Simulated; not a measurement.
# PH₂+ (triplet): trial inputs and their diagnosis at distance P1–H2 = 3.893 Å

4 inputs are run for PH₂+ (triplet) as typed; the log has to tell whether the result can be used and what must change.

The runs use an electronic-structure code, Gaussian basis; the settings change from run to run.

20 further runs of the same task are left out: 16 that didn't finish, 4 set aside as unsound or not needed.

### 1 The system

The geometry derives from a PBE0/def2-TZVP stationary point (not a proven minimum). One bond is set to the value named and the two fragments are kept rigid.

3 atoms, charge 1, spin multiplicity 3.

Atoms are counted from 1 here; the program's logs count them from 0.

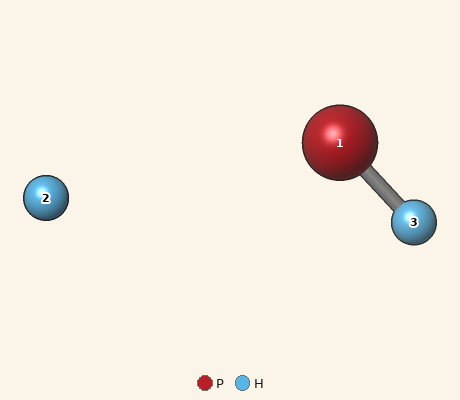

The geometry (phosphorus red, hydrogen blue); atoms are numbered from 1 in the order of the file.

Coordinates:

```
P     0.0000   -0.0784    0.0663
H     0.0000    1.8028   -3.3420
H     0.0000    0.6059    1.3060
```

### 2 Try 1

Input file in.yaml:

```yaml
crystal:
  periodic: [false, false, false]
  atoms:
    - {symbol: P, position_ang: [0.000000, -0.078384, 0.066257]}
    - {symbol: H, position_ang: [0.000000, 1.802832, -3.342038]}
    - {symbol: H, position_ang: [0.000000, 0.605881, 1.305975]}
basis:
  gaussian: {orbitals: cc-pVDZ}
total_charge: 1
magnetization: {spin_polarized: false, initial_magnetization: 2}
correlation: {method: fic_mrcisd_q, electrons: outside_noble_gas, active_space: {window: {electrons: 4, orbitals: 3}, states: [{multiplicity: 3, weights: [1, 1, 1, 0.5]}]}}
```

On the command line:

```
$ dft run in.yaml --threads 1 --pin off --events-out ev --progress --plain --max-ram 2393MiB
```

The program printed:

```text
Functional definition: HF
  name "HF"
  cite "Fock, Z. Phys. 61, 126 (1930) doi:10.1007/BF01340294"
  parent pbe
  exchange = exact_x
  correlation = 0
468 factors; integrals over basis functions are off by at most 1.4e-7 eV
mean field evaluation 1: about -9286.4928 eV, gradient 9.4e0 eV
mean field evaluation 2: about -9286.4944 eV, gradient 9.4e0 eV
mean field evaluation 4: about -9290.4121 eV, gradient 6.8e0 eV
mean field evaluation 8: about -9290.6463 eV, gradient 1.2e0 eV
mean field evaluation 16: about -9290.6537 eV, gradient 2.2e-5 eV
mean field evaluation 32: about -9290.6650 eV, gradient 5.8e-3 eV
mean field evaluation 64: about -9290.6537 eV, gradient 1.3e-4 eV
mean field evaluation 96: about -9290.6537 eV, gradient 1.5e-6 eV
mean field -9290.66500630 eV, -341.4256415427 hartree, gradient 2.0e-6 eV, S^2 2.000000; 7 other end points of the search recorded, 0 dependent functions left out
reference -9290.66500630 eV, -341.4256415427 hartree; 9, 7 occupied and 19, 21 virtual orbitals, 468 factors
Error: 4 states are sought, and the space of determinants holds 3 states of this symmetry and spin
```

Wall time 0.3 s (1 thread of Arm Neoverse V2, shared host).

Diagnosis: The run stopped with an error. It says: «4 states are sought, and the space of determinants holds 3 states of this symmetry and spin». Cure: ask for fewer states or enlarge the space.

### 3 Try 2

Input file in.yaml:

```yaml
crystal:
  periodic: [false, false, false]
  atoms:
    - {symbol: P, position_ang: [0.000000, -0.078384, 0.066257]}
    - {symbol: H, position_ang: [0.000000, 1.802832, -3.342038]}
    - {symbol: H, position_ang: [0.000000, 0.605881, 1.305975]}
basis:
  gaussian: {orbitals: cc-pVDZ}
total_charge: 1
magnetization: {spin_polarized: false, initial_magnetization: 3}
hamiltonian: {xc: {name: PBE0}}
correlation: {method: ccsd, electrons: all}
accuracy: high
```

Launched as before.

The program printed:

```text
Error: a molecule whose nuclei and cores have a total charge of 17 cannot have a net charge of 1 together with 3 unpaired electrons
```

Run time: 0.03 s. Hardware: 1 thread of Arm Neoverse V2, shared host.

What is wrong: The run was refused. The number of unpaired electrons doesn't fit the electron count. Cure: make charge and initial_magnetization agree.

### 4 Try 3

Input file in.yaml:

```yaml
crystal:
  periodic: [false, false, false]
  atoms:
    - {symbol: P, position_ang: [0.000000, -0.078384, 0.066257]}
    - {symbol: H, position_ang: [0.000000, 1.802832, -3.342038]}
    - {symbol: H, position_ang: [0.000000, 0.605881, 1.305975]}
basis:
  gaussian: {orbitals: cc-pVDZ}
total_charge: 1
magnetization: {spin_polarized: false, initial_magnetization: 2}
correlation: {method: fic_mrcisd_q, electrons: outside_noble_gas, active_space: {window: {electrons: 8, orbitals: 2}}}
accuracy: high
```

Same command.

The program printed:

```text
Functional definition: HF
  name "HF"
  cite "Fock, Z. Phys. 61, 126 (1930) doi:10.1007/BF01340294"
  parent pbe
  exchange = exact_x
  correlation = 0
491 factors; integrals over basis functions are off by at most 3.1e-9 eV
mean field evaluation 1: about -9286.4865 eV, gradient 9.5e0 eV
mean field evaluation 2: about -9286.4967 eV, gradient 9.4e0 eV
mean field evaluation 4: about -9290.4138 eV, gradient 6.9e0 eV
mean field evaluation 8: about -9290.6527 eV, gradient 1.2e0 eV
mean field evaluation 16: about -9290.6537 eV, gradient 8.8e-8 eV
mean field evaluation 32: about -9290.6652 eV, gradient 3.5e-2 eV
mean field evaluation 64: about -9290.6686 eV, gradient 1.9e-1 eV
mean field evaluation 96: about -9290.6532 eV, gradient 2.0e-1 eV
mean field -9290.66500632 eV, -341.4256415433 hartree, gradient 1.0e-8 eV, S^2 2.000000; 7 other end points of the search recorded, 0 dependent functions left out
reference -9290.66500632 eV, -341.4256415433 hartree; 9, 7 occupied and 19, 21 virtual orbitals, 491 factors
Error: 8 electrons in 2 orbitals form no window around the highest filled level of the reference
```

Run time: 0.39 s. Hardware: 1 thread of Arm Neoverse V2, shared host.

Diagnosis: The run stopped with an error. The active window can't be built from these electrons and orbitals. To mend it, choose counts that fit the spin, the electrons and the basis.

### 5 Try 4

Input file in.yaml:

```yaml
crystal:
  periodic: [false, false, false]
  atoms:
    - {symbol: P, position_ang: [0.000000, -0.078384, 0.066257]}
    - {symbol: H, position_ang: [0.000000, 1.802832, -3.342038]}
    - {symbol: H, position_ang: [0.000000, 0.605881, 1.305975]}
basis:
  gaussian: {orbitals: "6-31++G**"}
total_charge: 1
magnetization: {spin_polarized: false, initial_magnetization: 2}
hamiltonian: {xc: r2scan}
correlation: {active_space: {window: {electrons: 4, orbitals: 4}}}
```

The command is unchanged.

The program printed:

```text
Error: invalid value for `correlation.active_space`: it starts from restricted Hartree–Fock orbitals; set hamiltonian.xc: hf without magnetization.spin_polarized
```

Run time: 0.03 s. Hardware: 1 thread of Arm Neoverse V2, shared host.

Diagnosis: The run was refused. An active space is asked on a functional's orbitals. Cure: start from Hartree-Fock.

### 6 How the runs ended

```csv
try,level,ended,cause,time
1,"MRCISD+Q(4,3)/cc-pVDZ",stopped by an error,"4 states are sought, and the space of determinants holds 3 states of this symmetry and spin",0.3 s
2,CCSD/cc-pVDZ,refused,the number of unpaired electrons doesn't fit the electron count,0.03 s
3,"MRCISD+Q(8,2)/cc-pVDZ",stopped by an error,the active window can't be built from these electrons and orbitals,0.39 s
4,"CASSCF(4,4)/6-31++G**",refused,an active space is asked on a functional's orbitals,0.03 s
```

2 stopped by an error, 2 refused.
